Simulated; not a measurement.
# GaAs (F-43m): optical mode 1 T2, doublet against strain, fitted and tested on a withheld row

System: GaAs (F-43m), 1 Ga and 1 As in the cell. From the study “GaAs (F-43m) under biaxial strain in the (001) plane”.

Method: DFT PBE, scalar-relativistic, plane waves, PAW; PAW set soft_1. Settings shared by all rows: cutoff 420 eV, 12×12×12 k-mesh. At strain (%) 1 the gap on the mesh is under 0.05 eV, where mesh and smearing no longer suit, so this member is left out. These are harmonic frequencies at zero temperature: anharmonic shifts, linewidths and thermal expansion are left out. Only the zone centre was solved, so an instability at another wavevector cannot show here.

Optical modes are counted from below at rest and tracked from member to member by their patterns, and modes that stay within 0.3 cm⁻¹ of each other stand once; labels, where given, are those at rest; members with a gap under 0.05 eV are left out; the edges not held and the atoms are relaxed in each cell.

The table, with one value held back:

```tsv
strain (%)	optical mode 1 T2, doublet (cm⁻¹)
-4	264.34
-3	261.56
-2	258.55
-1	255.33
0	251.90
2	242.97
3	?
4	235.57
```

What optical mode 1 T2, doublet should the row at strain = 3 % hold? Fit a suitable law to the other rows.

**Law.** A mode that keeps its pattern shifts smoothly with strain, linearly at first; a cubic holds the slope and its change. In symbols, ω = c0 + c1 x + c2 x² + c3 x³, x in %, with optical mode 1 T2, doublet in cm⁻¹.

**Fit.** Least squares on 7 rows gives c0 = 251.444, c1 = -3.9485, c2 = -0.10106 and c3 = 0.022563.

```tsv
strain (%)	computed	fit	computed − fit
-4	264.34	264.177	0.163
-3	261.56	261.771	-0.211
-2	258.55	258.756	-0.206
-1	255.33	255.269	0.061
0	251.90	251.444	0.456
2	242.97	243.323	-0.353
4	235.57	235.477	0.093
```

At zero strain the mode shifts by -3.95 cm⁻¹, or -1.57 %, for each percent of strain.

**Prediction.** At strain = 3 % the law predicts 239.298 cm⁻¹. The computed value is 239.48 cm⁻¹, 0.182 above the prediction (0.1 % of it). The row lies between fitted rows, so this is an interpolation. The miss is smaller than the rms residual of the fit, 0.256.

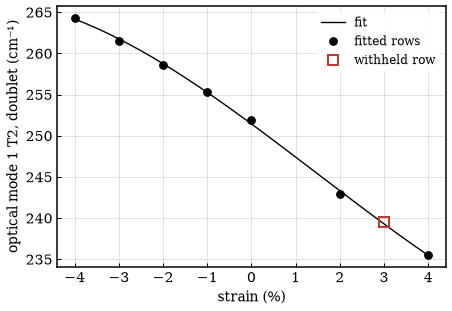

The rows, the fitted law and the withheld row.

Wall times in the study that this comes from, which may hold more runs than are used here (PBE, GaAs, 2 atoms, k-mesh 12×12×12, cutoff 420 eV), all on 4 threads of Arm Neoverse V1, shared host:

| run | runs | wall time |
| --- | --- | --- |
| cell relaxation | 9 | 4.5 to 16 s each |
| DFPT phonons | 8 | 14 to 35 s each |

[Logs are printed without paths, hosts, clocks, repeated set-up lines and the standing remarks that a program may print on its own settings, such as how far it seeks lower states.]

[Hosts, paths, dates, database ids (printed as entryN), source tags and the programs' standing remarks are cut or masked in the printed files.]
